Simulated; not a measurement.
# SnP(110) seen layer by layer

A film of SnP (space group I4mm) with (110) faces, 6 atomic planes thick (a = 4.028 Å and b = 4.028 Å in the plane at 84.5°). The left map weighs each state by its share in the outer layers of one face and the vacuum above them, the right one by its share in a slice in the middle. Computed with PBEsol (a plane-wave cutoff of 420 eV and 10 × 10 × 1 k-points). Zero is the Fermi level.

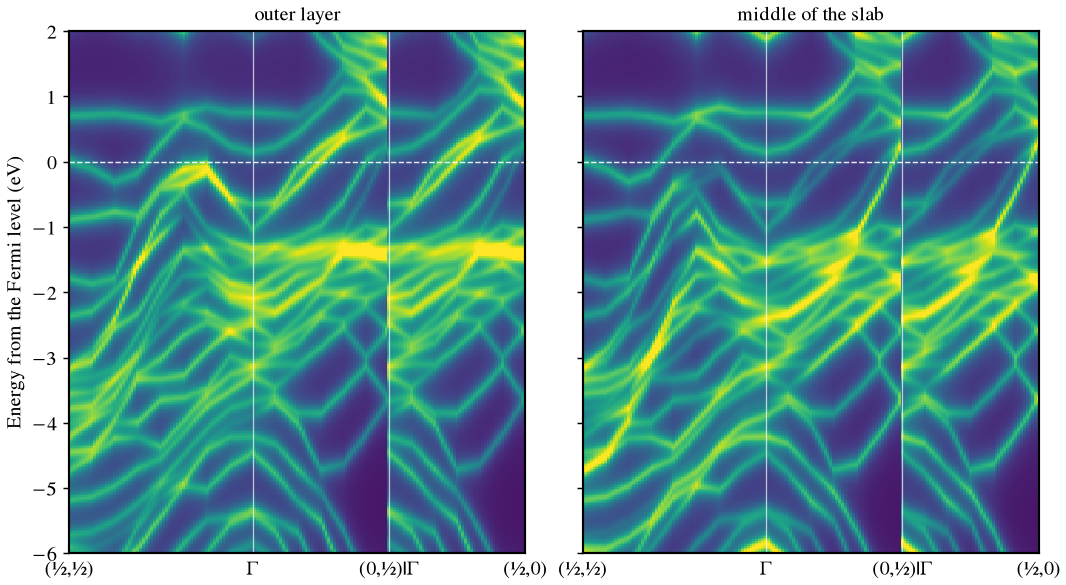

Some levels have almost nothing in the middle of the slab. At the labelled points these stand out:

| point | energy (eV) | weight in the two outer regions (%) | weight in the middle region (%) |
| --- | --- | --- | --- |
| (0,½) | −1.42 | 85 | 3 |
| Γ | −1.33 | 60 | 4 |

A surface state looks like this in a slab calculation. For comparison, half of all levels shown have more than 34 % of their weight in the outer regions and more than 15 % in the middle one. In a film of 6 planes other surface states can reach the middle too and so miss this list.

For this picture levels are drawn 180 meV wide (full width at half height), and joined by number between the computed points, so a crossing can look like a narrow gap; bright means much weight. Labels in brackets are fractions of the surface cell's reciprocal vectors. Each panel has its own colour scale. Whether SnP takes this crystal structure at room conditions isn't tested here. The run has no spin–orbit coupling, which matters for Sn.

The run (SCF, states at listed k-points and DOS, PBEsol, SnP, 12 atoms, k-mesh 10×10×1, cutoff 420 eV) took 78 s on 4 threads of Arm Neoverse V1, shared host.
